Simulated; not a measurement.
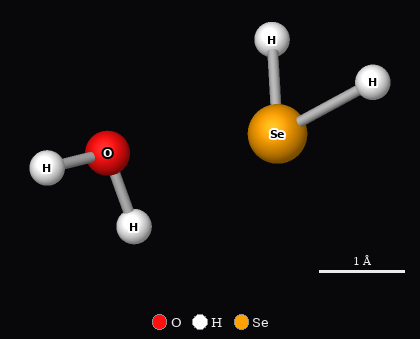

The structure (ball-and-stick view, seen at a tilt).

## Run report: H$_{4}$SeO, single-point calculation

System: H$_{4}$SeO.
Method: RKS B3LYP-D4/def2-TZVPPD.

The geometry: rigid move from PBE0-D4/def2-TZVP.

## Input
```yaml
crystal:
  periodic: [false, false, false]
  atoms:
    - {symbol: O, position_ang: [-0.442000, -0.365320, -1.589716]}
    - {symbol: H, position_ang: [0.432344, -0.564106, -1.933034]}
    - {symbol: H, position_ang: [-0.617150, 0.540904, -1.854490]}
    - {symbol: Se, position_ang: [0.507928, 0.431777, 0.987457]}
    - {symbol: H, position_ang: [-0.557643, -0.570825, 0.994258]}
    - {symbol: H, position_ang: [0.566963, 0.459569, 2.455548]}
basis:
  gaussian: {orbitals: "def2-TZVPPD.json"}
hamiltonian: {xc: {name: B3LYP}, dispersion: d4}
```

Command:
```bash
dft run in.yaml --threads 2 --pin off --events-out ev --progress --plain --max-ram 5222MiB
```

## Output
```
Functional definition: B3LYP
  name "B3LYP"
  cite "Stephens, Devlin, Chabalowski & Frisch, J. Phys. Chem. 98, 11623 (1994) doi:10.1021/j100096a001"
  cite "Becke, Phys. Rev. A 38, 3098 (1988) doi:10.1103/PhysRevA.38.3098"
  cite "Lee, Yang & Parr, Phys. Rev. B 37, 785 (1988) doi:10.1103/PhysRevB.37.785"
  cite "Vosko, Wilk & Nusair, Can. J. Phys. 58, 1200 (1980) doi:10.1139/p80-159"
  parameter a0 = 0.2
  parameter ax = 0.72
  parameter ac = 0.81
  exchange = (1 - a0 - ax)*slater_x + ax*b88_x + a0*exact_x
  correlation = (1 - ac)*vwn_rpa_c + ac*lyp_c
864 factors; their error is unknown
mean field evaluation 1: about -67459.0532 eV, gradient 5.5e1 eV
mean field evaluation 2: about -67447.0282 eV, gradient 9.7e1 eV
mean field evaluation 4: about -67463.8427 eV, gradient 2.1e0 eV
mean field evaluation 8: about -67464.0886 eV, gradient 3.7e-2 eV
mean field -67464.08857114 eV, -2479.2595261878 hartree, gradient 1.6e-5 eV, S^2 0.000000; 0 other end points of the search recorded, 0 dependent functions left out
reference -67464.08884575 eV, -2479.2595362796 hartree; 23, 23 occupied and 142, 142 virtual orbitals, 864 factors
Total energy: -67464.18352327 eV, -2479.2630156142 hartree
```

## Summary

| quantity | value |
| --- | --- |
| outcome | converged |
| total energy | −67464.1835 eV |
| mean-field energy | −67464.0888 eV |
| dispersion energy | −0.0947 eV |
| SCF solution under orbital rotations | stable |
| hardware | 2 threads of Arm Neoverse V1, 23 GiB of memory available, shared host |
| wall time | 2.6 s (CPU time 4.9 s) |
| peak memory | 0.37 GiB |
